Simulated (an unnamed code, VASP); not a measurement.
**FeNi (Tetrataenite): VASP beside the unnamed code**

Wanted: the spread between two codes on one cell, functional and k mesh. The cell comes out of the VASP series on this material, whose earlier steps may have relaxed, scaled or displaced it; both programs get it as it stands.

Main program and level: unnamed code; plane waves, with VASP 6.6.1 beside it; relaxation of cell and atoms at PBE.

## 1. The starting structure

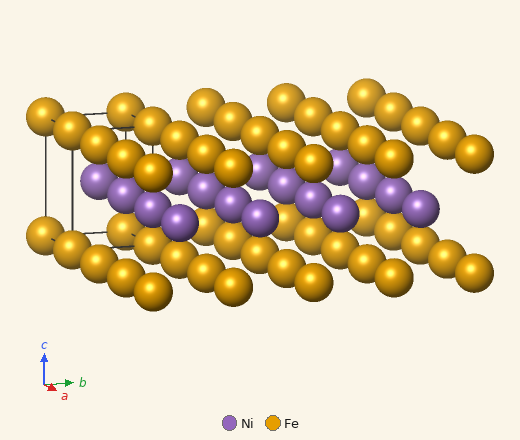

The cell as given, slightly off an axis (nickel purple, iron orange). 4×4×1 cells are drawn. Some periodic images of atoms are drawn too.

## 2. The unnamed code: relaxation of cell and atoms, PBE

The unnamed code runs on its default PAW (the set named soft_2) files.

The relaxed volume is the usual yardstick between codes: its relative difference is about their pressure difference at one cell divided by the bulk modulus.

The input, input.yaml:

```yaml
crystal:
  lattice:
    - [2.5108304279, 0.0, 0.0]
    - [0.0, 2.5108304279, 0.0]
    - [0.0, 0.0, 3.5837804309]
  atoms:
    - { symbol: Ni, position: [0.5, 0.5, 0.5], spin: 1.0 }
    - { symbol: Fe, position: [0.0, 0.0, 0.0], spin: 3.0 }
hamiltonian:
  xc: pbe
  pseudopotentials: { kind: paw }
magnetization:
  spin_polarized: true
kpoints:
  mp_grid: { grid: [18, 18, 12] }
scf:
  occupations: { method: methfessel_paxton, width: 0.15 }
relax:
  f_tol: 0.01
  max_steps: 60
  cell: { stress_tol: 0.05 }
output:
  forces: true
  stress: true
```

The run is started by

```sh
dft run input.yaml --threads 4 --pin off --max-ram 9216MiB --backend cpu --events-out ev --progress --plain --runs-dir out
```

Numbers of over 12 decimals in the logs are rounded to 6 here.

The log of the run:

```text
Engine: dft, aarch64-unknown-linux-gnu
Pseudopotentials: kind: paw
Pseudopotential: Ni, paw, valence charge 18, recommended cutoff 420 eV (normal), Ni.paw
Pseudopotential: Fe, paw, valence charge 16, recommended cutoff 420 eV (normal), Fe.paw
Functional definition: PBE
  parameter kappa = 0.804
  parameter beta = 0.066725
  exchange = pbe_x(kappa = kappa, mu = beta*pi^2/3)
  correlation = pbe_c(beta = beta)
Crystal: 2 atoms, lattice volume = 22.593 Å³
Basis set: ecut = 420 eV, 451 PW (Γ), exchange–correlation on 36×36×48 points (8 copies of the dense FFT grid, shifted against one another)
Bands: 23, of which v1, the nominal top of the filled ones, is band 17 counted from 1 (16 counted from 0)
Symmetry: 16 space group operations
Space group: P4/mmm (ITA 123), of the structure as read, at distance tolerance 2.8e-5 Å
Magnetic group: BNS 123.339 (UNI 999), of the structure as read, at distance tolerance 2.8e-5 Å
k-points: 385 of 3888
Non-local potential: Ni, projectors of the file, l = 0: 3, l = 1: 2, l = 2: 3, l = 3: 1
Non-local potential: Fe, projectors of the file, l = 0: 3, l = 1: 2, l = 2: 3, l = 3: 1
PAW form: soft (Blöchl's): semilocal exchange-correlation on the pseudo side does not see the compensation charge
PAW one-centre angular grid: Ni, 590 points (default); XC on 64 Gauss nodes
PAW one-centre angular grid: Fe, 590 points (default); XC on 64 Gauss nodes
Initial density: superposition of atomic densities (chi_scale 0.1, normalization cell)
Starting moments: Σ|m| = 4 μB on 2 of 2 sites
Initial wavefunctions: pseudopotential atomic-orbital guess
Functional: x = pbe(κ = 0.804, μ = 0.219515), c = pbe(β = 0.066725)
SCF iter   1: F=—  HF=-10319.487418 eV  |F-HF|=—  |Δ(HF+E_count)|=         —  Δρ=6.65e-2 (↑4.35e-2 ↓6.65e-2)  dr2=1.62e0  dr2_m=7.59e-2  M=3.542 μB ∫|m|=3.699 μB  β_m=0.30  ethr=3.10e-3  ⟨swp⟩=4.7  Hψ=63657  notcnv=0
Mixer restart at iter 1: flushing history
preconditioner: auto → none  [metal: Δε(μ)=0.005 eV  Ē_g=8.955 eV  σ=0.150 eV  W_gap=0.02  n_scr=6 (ndim 8)  ℏωp=33.1 eV  f_vac=0.000  D(μ)=1.67/eV (n_scr^D=20)  sad-step TF]
SCF iter   2: F=—  HF=-10319.065095 eV  |F-HF|=—  |Δ(HF+E_count)|=   4.22e-1  Δρ=3.12e-2 (↑1.55e-2 ↓3.12e-2)  dr2=2.31e-1  dr2_m=4.94e-2  M=3.518 μB ∫|m|=3.707 μB  β_m=0.34  ethr=3.10e-3  ⟨swp⟩=2.5  Hψ=31461  notcnv=0  defer=902
SCF iter   3: F=—  HF=-10319.576947 eV  |F-HF|=—  |Δ(HF+E_count)|=         —  Δρ=1.86e-2 (↑1.86e-2 ↓1.52e-2)  dr2=9.70e-2  dr2_m=2.87e-2  M=3.382 μB ∫|m|=3.596 μB  β_m=0.34  ethr=6.81e-4  ⟨swp⟩=2.1  Hψ=27673  notcnv=0  defer=905
Mixer restart at iter 3: flushing history
SCF iter   4: F=—  HF=-10319.897684 eV  |F-HF|=—  |Δ(HF+E_count)|=   3.21e-1  Δρ=3.00e-2 (↑9.66e-3 ↓3.00e-2)  dr2=2.04e-1  dr2_m=3.50e-2  M=3.342 μB ∫|m|=3.573 μB  β_m=0.31  ethr=2.85e-4  ⟨swp⟩=2.3  Hψ=35958  notcnv=0  defer=852
SCF iter   5: F=—  HF=-10320.019196 eV  |F-HF|=—  |Δ(HF+E_count)|=   1.22e-1  Δρ=1.03e-2 (↑8.79e-3 ↓1.03e-2)  dr2=1.02e-2  dr2_m=1.44e-2  M=3.332 μB ∫|m|=3.573 μB  β_m=0.18  ethr=2.85e-4  ⟨swp⟩=2.0  Hψ=27449  notcnv=0  defer=847
SCF iter   6: F=—  HF=-10320.177661 eV  |F-HF|=—  |Δ(HF+E_count)|=   1.58e-1  Δρ=1.01e-2 (↑5.50e-3 ↓1.01e-2)  dr2=1.10e-2  dr2_m=8.95e-3  M=3.309 μB ∫|m|=3.565 μB  β_m=0.19  ethr=3.00e-5  ⟨swp⟩=2.4  Hψ=32343  notcnv=0  defer=849
SCF iter   7: F=—  HF=-10320.291841 eV  |F-HF|=—  |Δ(HF+E_count)|=   1.14e-1  Δρ=4.87e-3 (↑3.37e-3 ↓4.87e-3)  dr2=1.04e-3  dr2_m=3.16e-3  M=3.284 μB ∫|m|=3.555 μB  β_m=0.40  ethr=3.00e-5  ⟨swp⟩=2.0  Hψ=31888  notcnv=0  defer=858
SCF iter   8: F=—  HF=-10320.347512 eV  |F-HF|=—  |Δ(HF+E_count)|=   5.57e-2  Δρ=1.12e-3 (↑4.34e-4 ↓1.12e-3)  dr2=1.71e-4  dr2_m=9.22e-5  M=3.254 μB ∫|m|=3.545 μB  β_m=0.50  ethr=3.06e-6  ⟨swp⟩=2.0  Hψ=33141  notcnv=0  defer=857
SCF iter   9: F=—  HF=-10320.347942 eV  |F-HF|=—  |Δ(HF+E_count)|=   4.30e-4  Δρ=3.32e-4 (↑3.32e-4 ↓1.80e-4)  dr2=1.41e-5  dr2_m=8.25e-6  M=3.252 μB ∫|m|=3.544 μB  β_m=0.75  ethr=5.03e-7  ⟨swp⟩=2.0  Hψ=28425  notcnv=0  defer=852
SCF iter  10: F=—  HF=-10320.340894 eV  |F-HF|=—  |Δ(HF+E_count)|=         —  Δρ=3.78e-4 (↑3.78e-4 ↓1.40e-4)  dr2=4.39e-5  dr2_m=5.41e-6  M=3.249 μB ∫|m|=3.544 μB  β_m=0.75  ethr=4.14e-8  ⟨swp⟩=2.1  Hψ=24896  notcnv=0  defer=852
Mixer restart at iter 10: flushing history
iteration 10: the input's own smearing fills from here on; a Gaussian of 0.15 eV has filled iterations ahead of it
SCF iter  11: F=—  HF=-10320.341151 eV  |F-HF|=—  |Δ(HF+E_count)|=   2.57e-4  S|Δr|=    0.00e0  Δρ=3.24e-3 (↑1.16e-3 ↓3.24e-3)  dr2=4.11e-3  dr2_m=2.27e-4  M=3.250 μB ∫|m|=3.545 μB  β_m=0.26  ethr=4.14e-8  ⟨swp⟩=2.3  Hψ=30659  notcnv=0  defer=853  recentre
SCF iter  12: F=—  HF=-10320.340894 eV  |F-HF|=—  |Δ(HF+E_count)|=   2.57e-4  S|Δr|=    0.00e0  Δρ=3.24e-4 (↑3.24e-4 ↓1.58e-4)  dr2=4.25e-5  dr2_m=2.73e-6  M=3.249 μB ∫|m|=3.544 μB  β_m=0.15  ethr=4.14e-8  ⟨swp⟩=2.2  Hψ=30953  notcnv=0  defer=851
SCF iter  13: F=—  HF=-10320.340891 eV  |F-HF|=—  |Δ(HF+E_count)|=   2.11e-6  S|Δr|=    0.00e0  Δρ=1.43e-4 (↑1.43e-4 ↓1.40e-4)  dr2=3.97e-7  dr2_m=3.74e-6  M=3.249 μB ∫|m|=3.544 μB  β_m=0.27  ethr=4.14e-8  ⟨swp⟩=1.1  Hψ=17296  notcnv=0  defer=849
SCF iter  14: F=—  HF=-10320.340892 eV  |F-HF|=—  |Δ(HF+E_count)|=   7.93e-7  S|Δr|=    0.00e0  Δρ=5.53e-5 (↑4.73e-5 ↓5.53e-5)  dr2=2.43e-7  dr2_m=4.64e-7  M=3.249 μB ∫|m|=3.544 μB  β_m=0.29  ethr=1.17e-9  ⟨swp⟩=2.0  Hψ=26518  notcnv=0  defer=849
SCF iter  15: F=-10320.340892 eV  HF=-10320.340892 eV  |F-HF|=1.86e-8  |Δ(HF+E_count)|=   5.73e-8  S|Δr|=    0.00e0  Δρ=1.73e-5 (↑1.16e-5 ↓1.73e-5)  dr2=2.90e-8  dr2_m=2.54e-8  M=3.249 μB ∫|m|=3.544 μB  ethr=2.94e-10  ⟨swp⟩=3.0  Hψ=62963  notcnv=0
SCF 1 converged in 15 iterations: F = -10320.340892 eV  dr2 = 2.90e-8
  greatest PAW one-centre occupation: 1.002 electrons in one spin orbital (limit 2), on the Fe atom at site 1 (counted from 0), in its partial waves of l = 1
relax step   1: F+E_penalty+E_count = -10320.34089223 eV  Δ(F+E_penalty+E_count) = +0.000e0 eV  max|allowed force component| = 6.212e-30 eV/Å  Δτ_max = 0.0000 Å  P = +0.231 GPa  Ω = 22.593 Å³  (15 SCF iters, dr2 threshold 1.00e-7 eV, accepted)
[...]
relax step   2: F+E_penalty+E_count = -10320.34090281 eV  Δ(F+E_penalty+E_count) = -1.058e-5 eV  max|allowed force component| = 4.771e-28 eV/Å  Δτ_max = 0.0000 Å  P = +0.104 GPa  Ω = 22.608 Å³  energy of the carried Pulay correction = -7.346e-6 eV  (5 SCF iters, dr2 threshold 1.75e-7 eV, accepted)
[...]
relax step   3: F+E_penalty+E_count = -10320.34090208 eV  Δ(F+E_penalty+E_count) = +7.340e-7 eV  max|allowed force component| = 9.861e-30 eV/Å  Δτ_max = 0.0000 Å  P = -0.002 GPa  Ω = 22.621 Å³  energy of the carried Pulay correction = -1.358e-5 eV  (5 SCF iters, dr2 threshold 3.95e-8 eV, accepted)
[...]
relax step   4: F+E_penalty+E_count = -10320.34091532 eV  Δ(F+E_penalty+E_count) = -1.324e-5 eV  max|allowed force component| = 4.802e-29 eV/Å  Δτ_max = 0.0000 Å  P = -0.002 GPa  Ω = 22.621 Å³  stress off target by 1.07e-2 GPa  SCF on the basis re-selected at this cell (its energy is not comparable with the rows above)  (7 SCF iters)
basis re-selected at this cell: Δ(F+E_penalty+E_count) = -1.324e-5 eV, ΔP = +0.000 GPa vs the last step (what re-selecting the basis moved, of the pressure what is left beyond the Pulay correction that the steps carried, after the strain that the cell walked since its last selection, with what the two solves' SCF thresholds leave and, on support functions, any second-order correction that the steps lacked; it is no m [...]
SCF converged after 7 iterations
Stability not checked: this state was not tested for a lower state beside it, because cold or Methfessel-Paxton smearing, or corrected tetrahedra, fill the levels in a way that the test cannot read (fill_not_monotonic; see scf.lower_state_search)
Magnetization: 3.2509 μB (18.6255 up, 15.3745 down)
Absolute magnetization: 3.5470 μB (∫|ρ↑−ρ↓|, with the PAW one-centre terms)
Spin contamination: 0.0827 ħ² per cell (⟨S²⟩ above its minimum at these occupations)
Per-site moments (μB) at R_I (Å): [(0.680414, 1.036364), (2.658921, 1.036364)]
Free energy (F): -10320.340915 eV
Harris-Foulkes:  -10320.340915 eV  (|F-HF|=1.82e-12)
Internal energy: -10320.340646 eV  (E = F + TS)
E sigma→0 (E₀):  -10320.340848 eV
Entropy (-TS):   -0.000269 eV (-0.135 meV/atom)
Fermi energy:    18.143421 eV
--- Per-component energies (eV) ---
  E_band       = -507.145528
  E_kinetic    = 631.102605
  E_local      = -5579.615724  (includes V_loc(G=0)·N_el)
  E_nonlocal   = 854.666831
  E_hartree    = 2335.673773
  E_xc         = -202.409248
  E_vxc        = -260.767519  (∫ρ·V_xc dr)
  E_paw        = -2996.110653  (= ΣΔE_a)
  E_vpaw       = -823.880368  (= ΣTr[D̂ρ^β])
  E_aug_tail   = 0.001107  (compensation charges beyond the density's cutoff)
  E_ewald      = -5363.649337
  E_smearing   = -0.000269  (= −TS)
  E_closure    = 0.000000  (closes the sum)
  Σ components = -10320.340915   (vs F -10320.340915, Δ=0.00e0)
--- Forces (eV/Å), atoms counted from 1 ---
  atom   1  Ni     0.00000000     0.00000000     0.00000000
  atom   2  Fe    -0.00000000     0.00000000     0.00000000
  max |Σ_I F_I| component: 9.33e-29 eV/Å
--- Stress (GPa, compression-positive) ---
        0.002492       0.000000       0.000000
        0.000000       0.002492       0.000000
        0.000000       0.000000      -0.010650
  P = ⅓ Tr σ = -0.0019 GPa (-0.019 kbar)
--- Relaxed structure (3 steps of the walk, 3 accepted, 1 SCFs on fresh bases) ---
  F+E_penalty+E_count = -10320.34091532 eV   max|allowed force component| = 4.802e-29 eV/Å   (the final SCF, on the basis selected at the relaxed cell)
  cell:  # Å, volume = 22.6211 Å³
    - [2.512399, 0.0, 0.0]
    - [0.0, 2.512399, 0.0]
    - [0.0, 0.0, 3.583745]
  atoms:
    - { symbol: Ni, position: [0.5, 0.5, 0.5] }
    - { symbol: Fe, position: [0, 0, 0.0] }
```

It took 25 s on 4 threads of Arm Neoverse V1, shared host; peak memory 0.6 GiB; 96 s of CPU time.

## 3. VASP: relaxation of cell and atoms, PBE

The same cell, functional, mesh and smearing now go to VASP, with its own data sets and cutoff.

Lines of VASP's logs that name or quote its potential files are left out.

The input, INCAR:

```
SYSTEM = FeNi
PREC = Accurate
ENCUT = 450
EDIFF = 1E-06
NELM = 100
ISMEAR = 1
SIGMA = 0.15
LREAL = .FALSE.
ALGO = Normal
GGA = PE
NBANDS = 19
ISPIN = 2
MAGMOM = 1 3
LASPH = .TRUE.
LMAXMIX = 4
LORBIT = 11
LWAVE = .FALSE.
LCHARG = .FALSE.
KPAR = 4
IBRION = 2
NSW = 50
ISIF = 3
EDIFFG = -0.006
```

The input, POSCAR:

```
FeNi
1.0
    2.5108304279      0.0000000000      0.0000000000
    0.0000000000      2.5108304279      0.0000000000
    0.0000000000      0.0000000000      3.5837804309
Ni Fe
1 1
Direct
    0.5000000000      0.5000000000      0.5000000000
    0.0000000000      0.0000000000      0.0000000000
```

The input, KPOINTS:

```
Automatic mesh
0
Gamma
18 18 12
0 0 0
```

The projector-augmented-wave data sets are Ni and Fe (PBE family, release 64).

The run is started by

```sh
mpirun -np 4 vasp_std
```

The log of the run:

```text
[banner, memory and clock lines left out]
running    4 mpi-ranks, on    1 nodes
 distrk:  each k-point on    1 cores,    4 groups
 distr:  one band on    1 cores,    1 groups

 POSCAR found type information on POSCAR NiFe
 POSCAR found :  2 types and       2 ions
 LDA part: xc-table for (Slater+PW92), standard interpolation
 POSCAR, INCAR and KPOINTS ok, starting setup
 FFT: planning ... GRIDC
 FFT: planning ... GRID_SOFT
 FFT: planning ... GRID
 WAVECAR not read
 entering main loop
       N       E                     dE             d eps       ncg     rms          rms(c)
DAV:   1     0.776542703822E+02    0.77654E+02   -0.77976E+03 31972   0.118E+03
DAV:   2    -0.122981263288E+02   -0.89952E+02   -0.81218E+02 29454   0.210E+02
DAV:   3    -0.158074125351E+02   -0.35093E+01   -0.33807E+01 32314   0.523E+01
DAV:   4    -0.158430560877E+02   -0.35644E-01   -0.35625E-01 34398   0.479E+00
DAV:   5    -0.158438914247E+02   -0.83534E-03   -0.83529E-03 33071   0.711E-01    0.149E+01
DAV:   6    -0.142688999088E+02    0.15750E+01   -0.84999E+00 32099   0.602E+01    0.946E+00
DAV:   7    -0.143258206429E+02   -0.56921E-01   -0.28714E+00 36500   0.417E+01    0.107E+01
DAV:   8    -0.138813886247E+02    0.44443E+00   -0.14710E+00 37876   0.313E+01    0.430E+00
DAV:   9    -0.138538537422E+02    0.27535E-01   -0.77050E-02 44539   0.587E+00    0.179E+00
DAV:  10    -0.138430850372E+02    0.10769E-01   -0.84821E-03 46610   0.185E+00    0.532E-01
DAV:  11    -0.138430245471E+02    0.60490E-04   -0.10110E-03 42711   0.452E-01    0.165E-01
DAV:  12    -0.138430447654E+02   -0.20218E-04   -0.13812E-04 42787   0.245E-01    0.863E-02
DAV:  13    -0.138430328079E+02    0.11957E-04   -0.20818E-05 45113   0.107E-01    0.354E-02
DAV:  14    -0.138430346685E+02   -0.18605E-05   -0.54775E-06 32617   0.492E-02    0.984E-03
DAV:  15    -0.138430351388E+02   -0.47031E-06   -0.12686E-06 18469   0.212E-02
   1 F= -.13843035E+02 E0= -.13842989E+02  d E =-.138430E+02  mag=     3.2438
 curvature:   0.00 expect dE= 0.000E+00 dE for cont linesearch  0.000E+00
 trial: gam= 0.00000 g(F)=  0.000E+00 g(S)=  0.120E-05 ort = 0.000E+00 (trialstep = 0.100E+01)
 search vector abs. value=  0.120E-05
 reached required accuracy - stopping structural energy minimisation
```

(Part 1 of 2 ends here.)

[Lines on the potential files, build, host, timing and source positions are cut from VASP's logs without a mark.]

[Logs are printed without paths, hosts, clocks, repeated set-up lines and the standing remarks that a program may print on its own settings, such as how far it seeks lower states.]

[Hosts, paths, dates, database ids (printed as entryN), source tags and the programs' standing remarks are cut or masked in the printed files.]
